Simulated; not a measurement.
**KCo2As2 (I4/mmm): energies of magnetic orders**

Aim: at the geometry relaxed with parallel moments, start KCo2As2 (I4/mmm) in several magnetic orders and compare their energies.

Computed with an electronic-structure code (DFT PBE, scalar-relativistic, plane waves, PAW, unless a step's input says otherwise).

### Step 1. The structure to begin with

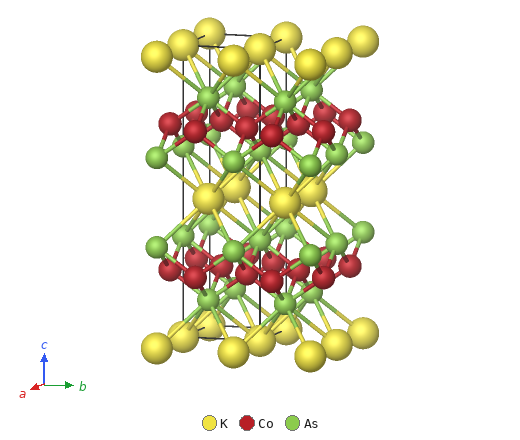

The starting structure, seen slightly off an axis (potassium yellow, cobalt red, arsenic green). 2×2×1 cells are drawn. Atoms on the faces are drawn again on the opposite ones. The cell drawn here is the conventional one.

As a file:

```
K Co As
1.0
    -1.89206    1.89206    6.87646
     1.89206   -1.89206    6.87646
     1.89206    1.89206   -6.87646
K Co As
1 2 2
Cartesian
  0.0000 0.0000 0.0000
  0.0000 1.8921 3.4382
  1.8921 0.0000 3.4382
  0.0000 0.0000 4.7655
  0.0000 0.0000 8.9874
```

This cell comes from an earlier session at PBE: 19.693 Å³/atom at 0.02 GPa, on a 14×14×14 mesh.

### Step 2. Antiferromagnetic, in the cell as typed

input.yaml

```yaml
crystal:
  lattice:
    - [-1.8920550737, 1.8920550737, 6.8764616971]
    - [1.8920550737, -1.8920550737, 6.8764616971]
    - [1.8920550737, 1.8920550737, -6.8764616971]
  atoms:
    - { symbol: K, position: [0.0, 0.0, 0.0] }
    - { symbol: Co, position: [0.75, 0.25, 0.5], spin: 1.5 }
    - { symbol: Co, position: [0.25, 0.75, 0.5], spin: -1.5 }
    - { symbol: As, position: [0.3465112917, 0.3465112917, 0.0] }
    - { symbol: As, position: [0.6534887083, 0.6534887083, 0.0] }
basis:
  ecutwfc: 420
  ecutrho_ratio: 4
kpoints:
  mp_grid: { grid: [14, 14, 14] }
hamiltonian:
  xc: pbe
scf:
  occupations: { method: gaussian, width: 0.05 }
  lower_state_search: "off"
output:
  forces: true
  stress: true
  eigenvalues: true
  populations: true
magnetization:
  spin_polarized: true
```

Started as:

```
dft run input.yaml --threads 4 --pin off --max-ram 10240MiB --backend cpu --events-out ev --progress --plain --runs-dir out
```

Output (excerpt; [...] marks lines left out):

```text
Warning: RAYON_NUM_THREADS=4 ignored (pool sized by the plan → 4); use --threads N
[...]
Pseudopotentials: kind: paw
Pseudopotential: K, paw, valence charge 9, recommended cutoff 420 eV (normal), K.paw
Pseudopotential: Co, paw, valence charge 17, recommended cutoff 420 eV (normal), Co.paw
Pseudopotential: As, paw, valence charge 15, recommended cutoff 420 eV (normal), As.paw
Functional definition: PBE
[...]
Crystal: 5 atoms, lattice volume = 98.467 Å³
Basis set: ecut = 420 eV, 1899 PW (Γ), FFT grids on a1+a3, a2+a3, a3, exchange–correlation on 54×54×100 points (8 copies of the dense FFT grid, shifted against one another)
Bands: 46, of which v1, the nominal top of the filled ones, is band 37 counted from 1 (36 counted from 0)
Symmetry: 8 space group operations
Space group: I-4m2 (ITA 119), of the structure as read, at distance tolerance 4.6e-5 Å
Magnetic group: BNS 139.538 (UNI 1198), of the structure as read, at distance tolerance 4.6e-5 Å
k-points: 244 of 2744 (time reversal used)
[...]
Starting moments: Σ|m| = 3 μB on 2 of 5 sites
Starting magnetic order: antiferromagnet; an inversion exchanges its spin sublattices: spin-degenerate at every k-point
[...]
SCF iter   1: F=—  HF=-21507.093384 eV  |F-HF|=—  |Δ(HF+E_count)|=         —  Δρ=1.03e-1 (↑1.03e-1 ↓1.03e-1)  dr2=3.08e1  dr2_m=2.98e0  M=0.000 μB ∫|m|=1.093 μB  β_m=0.30  ethr=3.10e-3  ⟨swp⟩=7.3  Hψ=86002  notcnv=0  defer=127
[...]
spin=Collinear: Kerker preconditioning applied to the charge; magnetization (m = ρ↑ − ρ↓) channel mixes plain (no charge-response kernel on spin).
[...]
WARN: the starting moments were not kept: the SCF closed with an absolute magnetisation of 9.4e-6 μB, where they sum to 3 μB in size (2 sites). That is at most 0.1 of that sum. Measured as dr2_m measures the in/out step, that magnetisation stands 8.7e-11 eV from none, at or under the [...]
SCF converged after 23 iterations
Magnetization: -0.0000 μB (36.5000 up, 36.5000 down)
Absolute magnetization: 0.0000 μB (∫|ρ↑−ρ↓|, with the PAW one-centre terms)
Spin contamination: 0.0000 ħ² per cell (⟨S²⟩ above its minimum at these occupations)
Per-site moments (μB) at R_I (Å): [(1.848121249219858e-8, 1.405876100694535), (-2.8228501088782787e-6, 0.9533686768374693), (-4.378060943273706e-6, 0.9533686768374693), (2.422150238430397e-7, 0.9533686768374694), (2.422150240062763e-7, 0.9533686768374693)]
Free energy (F): -21504.363314 eV
[...]
E sigma→0 (E₀):  -21504.361960 eV
Entropy (-TS):   -0.002709 eV (-0.542 meV/atom)
Fermi energy:    10.532402 eV
[...]
--- Forces (eV/Å), atoms counted from 1 ---
  atom   1  K      0.00000000     0.00000000    -0.00000000
  atom   2  Co     0.00000000     0.00000000     0.00000000
  atom   3  Co     0.00000000     0.00000000     0.00000000
  atom   4  As     0.00000000     0.00000000    -0.00027472
  atom   5  As    -0.00000000     0.00000000     0.00027472
[...]
--- Stress (GPa, compression-positive) ---
        0.020257       0.000000      -0.000000
        0.000000       0.020257       0.000000
       -0.000000       0.000000       0.016591
  P = ⅓ Tr σ = 0.0190 GPa (0.190 kbar)
--- Band table (eV; the first three rows and the last of 488) ---
[...]
--- Löwdin populations: 5 sites ---
  site symbol       q [e]    m [muB]
     0      K      8.2700     0.0000
     1     Co     16.5740    -0.0000
     2     Co     16.5740    -0.0000
     3     As     15.5249     0.0000
     4     As     15.5249     0.0000
  spilling = 0.007290 (of n_electrons = 73.000000)
```

Wall time 2.7 min (4 threads of Arm Neoverse V1, shared host); peak memory 1.5 GiB.

This gives: volume 19.693 Å³/atom, pressure 0.02 GPa, a metal on this mesh, no moment left.

In this order, neighbours among magnetic atoms: 0 of 4 parallel, 4 of 4 parallel (shell by shell, nearest first).

### Step 3. Ferromagnetic, larger cell

input.yaml

```yaml
crystal:
  lattice:
    - [3.7841101473, 0.0, 0.0]
    - [0.0, 3.7841101473, 0.0]
    - [0.0, 0.0, 13.7529233942]
  atoms:
    - { symbol: K, position: [0.0, 0.0, 0.0] }
    - { symbol: Co, position: [0.0, 0.5, 0.25], spin: 1.5 }
    - { symbol: Co, position: [0.5, 0.0, 0.25], spin: 1.5 }
    - { symbol: As, position: [0.0, 0.0, 0.3465112917] }
    - { symbol: As, position: [0.0, 0.0, 0.6534887083] }
    - { symbol: K, position: [0.5, 0.5, 0.5] }
    - { symbol: Co, position: [0.5, 1.0, 0.75], spin: 1.5 }
    - { symbol: Co, position: [1.0, 0.5, 0.75], spin: 1.5 }
    - { symbol: As, position: [0.5, 0.5, 0.8465112917] }
    - { symbol: As, position: [0.5, 0.5, 1.1534887083] }
basis:
  ecutwfc: 420
  ecutrho_ratio: 4
kpoints:
  mp_grid: { grid: [8, 8, 4] }
hamiltonian:
  xc: pbe
scf:
  occupations: { method: gaussian, width: 0.05 }
  lower_state_search: "off"
output:
  forces: true
  stress: true
  eigenvalues: true
  populations: true
magnetization:
  spin_polarized: true
```

Started as:

```
dft run input.yaml --threads 4 --pin off --max-ram 10240MiB --backend cpu --events-out ev --progress --plain --runs-dir out
```

Output (excerpt; [...] marks lines left out):

```text
Warning: RAYON_NUM_THREADS=4 ignored (pool sized by the plan → 4); use --threads N
[...]
Pseudopotentials: kind: paw
Pseudopotential: K, paw, valence charge 9, recommended cutoff 420 eV (normal), K.paw
Pseudopotential: Co, paw, valence charge 17, recommended cutoff 420 eV (normal), Co.paw
Pseudopotential: As, paw, valence charge 15, recommended cutoff 420 eV (normal), As.paw
Functional definition: PBE
[...]
Crystal: 10 atoms, lattice volume = 196.935 Å³
Basis set: ecut = 420 eV, 3829 PW (Γ), exchange–correlation on 54×54×192 points (8 copies of the dense FFT grid, shifted against one another)
Bands: 92, of which v1, the nominal top of the filled ones, is band 73 counted from 1 (72 counted from 0)
Symmetry: 32 space group operations
Space group: I4/mmm (ITA 139), of the structure as read, at distance tolerance 5.8e-5 Å
Magnetic group: BNS 139.531 (UNI 1191), of the structure as read, at distance tolerance 5.8e-5 Å
k-points: 45 of 256
[...]
Starting moments: Σ|m| = 6 μB on 4 of 10 sites
[...]
WARN: the starting moments were not kept: the SCF closed with an absolute magnetisation of 1.7e-5 μB, where they sum to 6 μB in size (4 sites). That is at most 0.1 of that sum. Measured as dr2_m measures the in/out step, that magnetisation stands 3.8e-11 eV from none, at or under the [...]
  atom   1  K      0.00000000     0.00000000     0.00000000
  atom   2  Co     0.00000000     0.00000000    -0.00000000
  atom   3  Co     0.00000000    -0.00000000    -0.00000000
  atom   4  As    -0.00000000     0.00000000     0.03920201
  atom   5  As     0.00000000     0.00000000    -0.03920201
  atom   6  K      0.00000000    -0.00000000     0.00000000
  atom   7  Co     0.00000000     0.00000000     0.00000000
  atom   8  Co     0.00000000    -0.00000000     0.00000000
[...]
--- Stress (GPa, compression-positive) ---
       -0.081181       0.000000       0.000000
        0.000000      -0.081181       0.000000
        0.000000       0.000000       0.133184
  P = ⅓ Tr σ = -0.0097 GPa (-0.097 kbar)
--- Band table (eV; the first three rows and the last of 90) ---
[...]
--- Löwdin populations: 10 sites ---
  site symbol       q [e]    m [muB]
     0      K      8.2699    -0.0000
     1     Co     16.5728     0.0000
     2     Co     16.5728     0.0000
     3     As     15.5251    -0.0000
     4     As     15.5251    -0.0000
     5      K      8.2699    -0.0000
     6     Co     16.5728     0.0000
     7     Co     16.5728     0.0000
     8     As     15.5251    -0.0000
     9     As     15.5251    -0.0000
  spilling = 0.007317 (of n_electrons = 146.000000)
```

Run time: 70 s. Hardware: 4 threads of Arm Neoverse V1, shared host; peak memory 1.4 GiB.

Read off: volume 19.693 Å³/atom, pressure -0.01 GPa, a metal on this mesh, no moment left.

### Step 4. Antiferromagnetic, propagation vector (1, 1, 1)

Changes to input.yaml since step 3:

```diff
@@ -8,3 +8,3 @@
     - { symbol: Co, position: [0.0, 0.5, 0.25], spin: 1.5 }
-    - { symbol: Co, position: [0.5, 0.0, 0.25], spin: 1.5 }
+    - { symbol: Co, position: [0.5, 0.0, 0.25], spin: -1.5 }
     - { symbol: As, position: [0.0, 0.0, 0.3465112917] }
@@ -12,3 +12,3 @@
     - { symbol: K, position: [0.5, 0.5, 0.5] }
-    - { symbol: Co, position: [0.5, 1.0, 0.75], spin: 1.5 }
+    - { symbol: Co, position: [0.5, 1.0, 0.75], spin: -1.5 }
     - { symbol: Co, position: [1.0, 0.5, 0.75], spin: 1.5 }
```

Started as:

```
dft run input.yaml --threads 4 --pin off --max-ram 10240MiB --backend cpu --events-out ev --progress --plain --runs-dir out
```

Output (excerpt; [...] marks lines left out):

```text
Warning: RAYON_NUM_THREADS=4 ignored (pool sized by the plan → 4); use --threads N
[...]
Pseudopotentials: kind: paw
Pseudopotential: K, paw, valence charge 9, recommended cutoff 420 eV (normal), K.paw
Pseudopotential: Co, paw, valence charge 17, recommended cutoff 420 eV (normal), Co.paw
Pseudopotential: As, paw, valence charge 15, recommended cutoff 420 eV (normal), As.paw
Functional definition: PBE
[...]
Crystal: 10 atoms, lattice volume = 196.935 Å³
Basis set: ecut = 420 eV, 3829 PW (Γ), exchange–correlation on 54×54×192 points (8 copies of the dense FFT grid, shifted against one another)
Bands: 92, of which v1, the nominal top of the filled ones, is band 73 counted from 1 (72 counted from 0)
Symmetry: 16 space group operations
Space group: P42/mmc (ITA 131), of the structure as read, at distance tolerance 5.8e-5 Å
Magnetic group: BNS 131.446 (UNI 1106), of the structure as read, at distance tolerance 5.8e-5 Å
k-points: 45 of 256
[...]
Starting moments: Σ|m| = 6 μB on 4 of 10 sites
[...]
WARN: the starting moments were not kept: the SCF closed with an absolute magnetisation of 3.0e-5 μB, where they sum to 6 μB in size (4 sites). That is at most 0.1 of that sum. Measured as dr2_m measures the in/out step, that magnetisation stands 4.4e-10 eV from none, at or under the [...]
  atom   1  K      0.00000000     0.00000000     0.00000000
  atom   2  Co     0.00000000     0.00000000    -0.00000000
  atom   3  Co     0.00000000     0.00000000     0.00000000
  atom   4  As     0.00000000     0.00000000     0.03920346
  atom   5  As     0.00000000     0.00000000    -0.03920346
  atom   6  K      0.00000000     0.00000000     0.00000000
  atom   7  Co    -0.00000000     0.00000000     0.00000000
  atom   8  Co     0.00000000     0.00000000    -0.00000000
[...]
--- Stress (GPa, compression-positive) ---
       -0.081178       0.000000       0.000000
        0.000000      -0.081178       0.000000
        0.000000       0.000000       0.133166
  P = ⅓ Tr σ = -0.0097 GPa (-0.097 kbar)
--- Band table (eV; the first three rows and the last of 90) ---
[...]
--- Löwdin populations: 10 sites ---
  site symbol       q [e]    m [muB]
     0      K      8.2699    -0.0000
     1     Co     16.5728     0.0000
     2     Co     16.5728    -0.0000
     3     As     15.5251    -0.0000
     4     As     15.5251    -0.0000
     5      K      8.2699    -0.0000
     6     Co     16.5728    -0.0000
     7     Co     16.5728     0.0000
     8     As     15.5251    -0.0000
     9     As     15.5251    -0.0000
  spilling = 0.007317 (of n_electrons = 146.000000)
```

It took 77 s on 4 threads of Arm Neoverse V1, shared host; peak memory 1.4 GiB.

Read off: volume 19.693 Å³/atom, pressure -0.01 GPa, no gap, no moment left.

In this order, neighbours among magnetic atoms: 0 of 4 parallel, 4 of 4 parallel (shell by shell, nearest first).

### Step 5. Antiferromagnetic, propagation vector (1, 1, 1)

Changes to input.yaml since step 4:

```diff
@@ -8,3 +8,3 @@
     - { symbol: Co, position: [0.0, 0.5, 0.25], spin: 1.5 }
-    - { symbol: Co, position: [0.5, 0.0, 0.25], spin: -1.5 }
+    - { symbol: Co, position: [0.5, 0.0, 0.25], spin: 1.5 }
     - { symbol: As, position: [0.0, 0.0, 0.3465112917] }
@@ -13,3 +13,3 @@
     - { symbol: Co, position: [0.5, 1.0, 0.75], spin: -1.5 }
-    - { symbol: Co, position: [1.0, 0.5, 0.75], spin: 1.5 }
+    - { symbol: Co, position: [1.0, 0.5, 0.75], spin: -1.5 }
     - { symbol: As, position: [0.5, 0.5, 0.8465112917] }
```

Started as:

```
dft run input.yaml --threads 4 --pin off --max-ram 10240MiB --backend cpu --events-out ev --progress --plain --runs-dir out
```

Output (excerpt; [...] marks lines left out):

```text
Warning: RAYON_NUM_THREADS=4 ignored (pool sized by the plan → 4); use --threads N
[...]
Pseudopotentials: kind: paw
Pseudopotential: K, paw, valence charge 9, recommended cutoff 420 eV (normal), K.paw
Pseudopotential: Co, paw, valence charge 17, recommended cutoff 420 eV (normal), Co.paw
Pseudopotential: As, paw, valence charge 15, recommended cutoff 420 eV (normal), As.paw
Functional definition: PBE
[...]
Crystal: 10 atoms, lattice volume = 196.935 Å³
Basis set: ecut = 420 eV, 3829 PW (Γ), exchange–correlation on 54×54×192 points (8 copies of the dense FFT grid, shifted against one another)
Bands: 92, of which v1, the nominal top of the filled ones, is band 73 counted from 1 (72 counted from 0)
Symmetry: 16 space group operations
Space group: P4/nmm (ITA 129), of the structure as read, at distance tolerance 5.8e-5 Å
Magnetic group: BNS 129.422 (UNI 1082), of the structure as read, at distance tolerance 5.8e-5 Å
k-points: 45 of 256
[...]
Starting moments: Σ|m| = 6 μB on 4 of 10 sites
[...]
WARN: the starting moments were not kept: the SCF closed with an absolute magnetisation of 2.5e-5 μB, where they sum to 6 μB in size (4 sites). That is at most 0.1 of that sum. Measured as dr2_m measures the in/out step, that magnetisation stands 1.6e-10 eV from none, at or under the [...]
  atom   1  K      0.00000000     0.00000000    -0.00005834
  atom   2  Co     0.00000000     0.00000000    -0.00000000
  atom   3  Co     0.00000000     0.00000000    -0.00000000
  atom   4  As     0.00000000     0.00000000     0.03916273
  atom   5  As     0.00000000     0.00000000    -0.03922753
  atom   6  K      0.00000000     0.00000000     0.00005834
  atom   7  Co     0.00000000     0.00000000    -0.00000000
  atom   8  Co     0.00000000     0.00000000     0.00000000
[...]
--- Stress (GPa, compression-positive) ---
       -0.081240       0.000000       0.000000
        0.000000      -0.081240       0.000000
        0.000000       0.000000       0.133167
  P = ⅓ Tr σ = -0.0098 GPa (-0.098 kbar)
--- Band table (eV; the first three rows and the last of 90) ---
[...]
--- Löwdin populations: 10 sites ---
  site symbol       q [e]    m [muB]
     0      K      8.2699    -0.0000
     1     Co     16.5728     0.0000
     2     Co     16.5728     0.0000
     3     As     15.5251     0.0000
     4     As     15.5251    -0.0000
     5      K      8.2699    -0.0000
     6     Co     16.5728    -0.0000
     7     Co     16.5728    -0.0000
     8     As     15.5251    -0.0000
     9     As     15.5251     0.0000
  spilling = 0.007317 (of n_electrons = 146.000000)
```

Wall time 74 s (4 threads of Arm Neoverse V1, shared host); peak memory 1.4 GiB.

In short: volume 19.693 Å³/atom, pressure -0.01 GPa, a metal on this mesh, no moment left.

In this order, neighbours among magnetic atoms: 4 of 4 parallel, 4 of 4 parallel (shell by shell, nearest first).

### Step 6. Ferromagnetic, larger cell

input.yaml

```yaml
crystal:
  lattice:
    - [1.8920550737, -1.8920550737, -6.8764616971]
    - [1.8920550737, -1.8920550737, 6.8764616971]
    - [-3.7841101473, -3.7841101473, 0.0]
  atoms:
    - { symbol: K, position: [0.0, 0.0, 0.0] }
    - { symbol: Co, position: [-0.5, 0.0, -0.25], spin: 1.5 }
    - { symbol: Co, position: [0.0, 0.5, -0.25], spin: 1.5 }
    - { symbol: As, position: [-0.3465112917, 0.3465112917, 0.0] }
    - { symbol: As, position: [-0.6534887083, 0.6534887083, 0.0] }
    - { symbol: K, position: [0.5, 0.5, 0.5] }
    - { symbol: Co, position: [0.0, 0.5, 0.25], spin: 1.5 }
    - { symbol: Co, position: [0.5, 1.0, 0.25], spin: 1.5 }
    - { symbol: As, position: [0.1534887083, 0.8465112917, 0.5] }
    - { symbol: As, position: [-0.1534887083, 1.1534887083, 0.5] }
basis:
  ecutwfc: 420
  ecutrho_ratio: 4
kpoints:
  mp_grid: { grid: [6, 6, 6] }
hamiltonian:
  xc: pbe
scf:
  occupations: { method: gaussian, width: 0.05 }
  lower_state_search: "off"
output:
  forces: true
  stress: true
  eigenvalues: true
  populations: true
magnetization:
  spin_polarized: true
```

Started as:

```
dft run input.yaml --threads 4 --pin off --max-ram 10240MiB --backend cpu --events-out ev --progress --plain --runs-dir out
```

Output (excerpt; [...] marks lines left out):

```text
Warning: RAYON_NUM_THREADS=4 ignored (pool sized by the plan → 4); use --threads N
[...]
Pseudopotentials: kind: paw
Pseudopotential: K, paw, valence charge 9, recommended cutoff 420 eV (normal), K.paw
Pseudopotential: Co, paw, valence charge 17, recommended cutoff 420 eV (normal), Co.paw
Pseudopotential: As, paw, valence charge 15, recommended cutoff 420 eV (normal), As.paw
Functional definition: PBE
[...]
Crystal: 10 atoms, lattice volume = 196.935 Å³
Basis set: ecut = 420 eV, 3823 PW (Γ), exchange–correlation on 100×100×72 points (8 copies of the dense FFT grid, shifted against one another)
Bands: 92, of which v1, the nominal top of the filled ones, is band 73 counted from 1 (72 counted from 0)
Symmetry: 16 space group operations
Space group: I4/mmm (ITA 139), of the structure as read, at distance tolerance 5.8e-5 Å
Magnetic group: BNS 139.531 (UNI 1191), of the structure as read, at distance tolerance 5.8e-5 Å
k-points: 52 of 216
[...]
Starting moments: Σ|m| = 6 μB on 4 of 10 sites
[...]
WARN: the starting moments were not kept: the SCF closed with an absolute magnetisation of 2.6e-5 μB, where they sum to 6 μB in size (4 sites). That is at most 0.1 of that sum. Measured as dr2_m measures the in/out step, that magnetisation stands 3.3e-10 eV from none, at or under the [...]
  atom   1  K      0.00000000     0.00000000    -0.00000000
  atom   2  Co    -0.00000000     0.00000000     0.00000000
  atom   3  Co     0.00000000    -0.00000000     0.00000000
  atom   4  As    -0.00000000     0.00000000     0.01333822
  atom   5  As     0.00000000     0.00000000    -0.01333822
  atom   6  K      0.00000000    -0.00000000    -0.00000000
  atom   7  Co    -0.00000000     0.00000000     0.00000000
  atom   8  Co     0.00000000    -0.00000000     0.00000000
[...]
--- Stress (GPa, compression-positive) ---
       -0.043788       0.009383      -0.000000
        0.009383      -0.043788       0.000000
       -0.000000       0.000000       0.034048
  P = ⅓ Tr σ = -0.0178 GPa (-0.178 kbar)
--- Band table (eV; the first three rows and the last of 104) ---
[...]
--- Löwdin populations: 10 sites ---
  site symbol       q [e]    m [muB]
     0      K      8.2692     0.0000
     1     Co     16.5736    -0.0000
     2     Co     16.5736    -0.0000
     3     As     15.5252     0.0000
     4     As     15.5252     0.0000
     5      K      8.2692     0.0000
     6     Co     16.5736    -0.0000
     7     Co     16.5736    -0.0000
     8     As     15.5252     0.0000
     9     As     15.5252     0.0000
  spilling = 0.007303 (of n_electrons = 146.000000)
```

It took 80 s on 4 threads of Arm Neoverse V1, shared host; peak memory 1.6 GiB.

Result: volume 19.693 Å³/atom, pressure -0.02 GPa, metallic, no moment left.

(Continued in part 2 of 2.)
